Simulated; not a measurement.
# Dopants and impurities in Ge₃N₄

Foreign atoms in Ge₃N₄ (P6₃/m): Bi on a Ge site (Bi_Ge); Mo on a Ge site (Mo_Ge); La on a Ge site (La_Ge); Ba on a Ge site (Ba_Ge); As on a Ge site (As_Ge); Au on a Ge site (Au_Ge). All were run with PBEsol. Each line is the lowest formation energy of one defect, its slope the charge, its dots the transition levels. Chemical potentials are those of the pure elements.

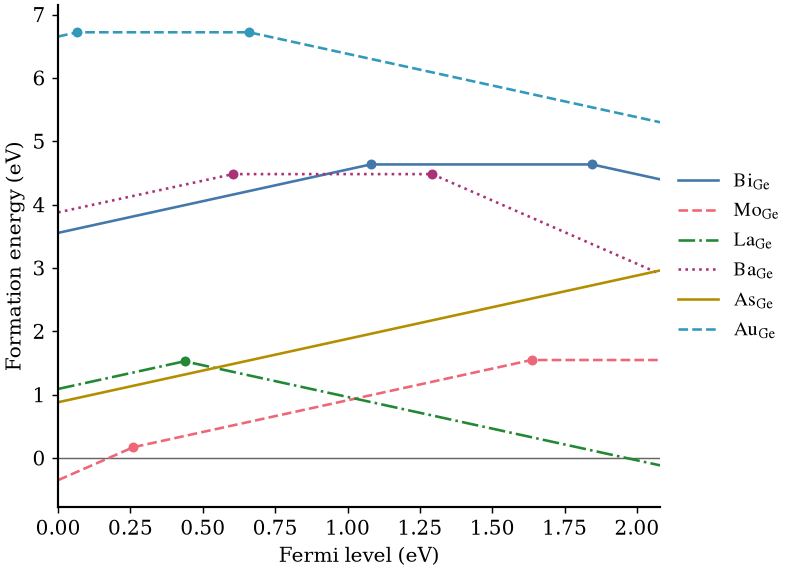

As_Ge is a donor for every position of the Fermi level in the gap. Mo_Ge is a donor with its level in the gap, 0.44 eV below the conduction edge. La_Ge and Ba_Ge can act either way, depending on the Fermi level.

| defect | charge states | transition levels above the valence edge (eV) |
| --- | --- | --- |
| Bi_Ge | +1 to −1 | +1/0 at 1.08 and 0/−1 at 1.84 |
| Mo_Ge | +2 to 0 | +2/+1 at 0.26 and +1/0 at 1.64 |
| La_Ge | +1 to −1 | +1/−1 at 0.44 |
| Ba_Ge | +1 to −2 | +1/0 at 0.60 and 0/−2 at 1.29 |
| As_Ge | +1 to −1 | none, +1 throughout |
| Au_Ge | +1 to −1 | +1/0 at 0.07 and 0/−1 at 0.66 |

Charged states carry finite-size corrections of up to 1.24 eV. Levels within about 0.2 eV of a band edge can't be told from shallow ones in a cell of 56 atoms. The gap of 2.08 eV is that of PBEsol, which is as a rule too small; with a hybrid functional levels can move by several tenths of an eV too. The host's structure is taken as given; whether Ge₃N₄ has it at room conditions isn't tested. Compounds of the foreign elements can set lower chemical potentials, which raises each defect's energy by an amount of its own and leaves its levels alone; so compare slopes and levels rather than heights.

Unless a measurement is named, the values are calculated.

Wall times in the study that this comes from, which may hold more runs than are used here, on shared hosts:

| run | level | formula | atoms | charge | k-mesh | cutoff | hardware | runs | wall time |
| --- | --- | --- | --- | --- | --- | --- | --- | --- | --- |
| relaxation of atoms | PBEsol | Ge23BiN32; Ge3N4 | 28 to 56 | -1 to +1 | 1×1×1 to 1×1×2 | 420 eV | 4 threads of Arm Neoverse V2 | 3 | 10 to 89 s each |
| relaxation of atoms | PBEsol, spin-polarised | Ge23BiN32 | 56 | 0 to +1 | 1×1×1 | 420 eV | 4 threads of Arm Neoverse V2 | 2 | 2.4 to 4.4 min each |
| SCF and bands | PBEsol | Ge3N4 | 14 | 0 | 4×4×9 | 420 eV | 4 threads of Arm Neoverse V2 | 2 | 87 to 90 s each |
| SCF, from a saved state | PBEsol | Ge23BiN32 | 56 | -1 to +1 | 2×2×2 | 420 eV | 4 threads of Arm Neoverse V2 | 2 | 66 to 69 s each |
| SCF, from a saved state | PBEsol, spin-polarised | Ge23BiN32 | 56 | 0 | 2×2×2 | 420 eV | 4 threads of Arm Neoverse V2 | 3 | 2.3 to 2.7 min each |
| SCF and fields at the nuclei, from a saved state | PBEsol, spin-polarised | Ge23BiN32 | 56 | 0 to +1 | 2×2×2 | 420 eV | 4 threads of Arm Neoverse V2 | 2 | 2.4 to 2.6 min each |
| SCF | PBEsol | Ge3N4 | 28 | 0 | 2×2×4 | 420 eV | 4 threads of Arm Neoverse V2 | 1 | 18 s |
| place-levels (post-processing) | PBEsol | Ge23BiN32 | 56 | 0 | – | – | 4 threads of Arm Neoverse V2 | 1 | 0.41 s |
| relaxation of atoms | PBEsol, spin-polarised | various | 56 | -2 to +1 | 1×1×1 | 420 eV | 4 threads of Arm Neoverse V1 | 15 | 2.4 to 14 min each |
| relaxation of atoms | PBEsol | various | 28 to 56 | -2 to +2 | 1×1×1 to 1×1×2 | 420 eV | 4 threads of Arm Neoverse V1 | 12 | 9.7 s to 4 min each |
| SCF and bands | PBEsol | Ge3N4 | 14 | 0 | 4×4×9 | 420 eV | 4 threads of Arm Neoverse V1 | 8 | 80 s to 1.7 min each |
| SCF and fields at the nuclei, from a saved state | PBEsol, spin-polarised | various | 56 | -2 to +1 | 2×2×2 | 420 eV | 4 threads of Arm Neoverse V1 | 15 | 2.4 to 3.6 min each |
| SCF, from a saved state | PBEsol | various | 56 | -2 to +2 | 2×2×2 | 420 eV | 4 threads of Arm Neoverse V1 | 16 | 71 s to 1.9 min each |
| SCF | PBEsol | Ge3N4 | 28 | 0 | 2×2×4 | 420 eV | 4 threads of Arm Neoverse V1 | 4 | 18 to 21 s each |
| place-levels (post-processing) | PBEsol | various | 56 | 0 | – | – | 4 threads of Arm Neoverse V1 | 4 | 0.55 to 0.81 s each |
| SCF, from a saved state | PBEsol, spin-polarised | LaGe23N32; Ge23AuN32 | 56 | 0 | 2×2×2 | 420 eV | 4 threads of Arm Neoverse V1 | 8 | 3.2 to 4.7 min each |
| relaxation of atoms | PBEsol | Ge23AsN32; Ge3N4 | 28 to 56 | -1 to +1 | 1×1×1 to 1×1×2 | 420 eV | 4 threads of Intel Xeon Platinum 8375C at 2.90GHz (Ice Lake) | 3 | 9.1 to 99 s each |
| relaxation of atoms | PBEsol, spin-polarised | Ge23AsN32 | 56 | 0 | 1×1×1 | 420 eV | 4 threads of Intel Xeon Platinum 8375C at 2.90GHz (Ice Lake) | 1 | 1.8 min |
| SCF and bands | PBEsol | Ge3N4 | 14 | 0 | 4×4×9 | 420 eV | 4 threads of Intel Xeon Platinum 8375C at 2.90GHz (Ice Lake) | 2 | 61 to 70 s each |
| SCF, from a saved state | PBEsol | Ge23AsN32 | 56 | -1 to +1 | 2×2×2 | 420 eV | 4 threads of Intel Xeon Platinum 8375C at 2.90GHz (Ice Lake) | 2 | 44 to 58 s each |
| SCF, from a saved state | PBEsol, spin-polarised | Ge23AsN32 | 56 | 0 | 2×2×2 | 420 eV | 4 threads of Intel Xeon Platinum 8375C at 2.90GHz (Ice Lake) | 2 | 1.7 to 2 min each |
| SCF and fields at the nuclei, from a saved state | PBEsol, spin-polarised | Ge23AsN32 | 56 | 0 | 2×2×2 | 420 eV | 4 threads of Intel Xeon Platinum 8375C at 2.90GHz (Ice Lake) | 1 | 1.7 min |
| SCF | PBEsol | Ge3N4 | 28 | 0 | 2×2×4 | 420 eV | 4 threads of Intel Xeon Platinum 8375C at 2.90GHz (Ice Lake) | 1 | 14 s |
| place-levels (post-processing) | PBEsol | Ge23AsN32 | 56 | 0 | – | – | 4 threads of Intel Xeon Platinum 8375C at 2.90GHz (Ice Lake) | 1 | 0.36 s |

Each time is that of one step. Some steps read the files of earlier runs, which need not all be listed here.
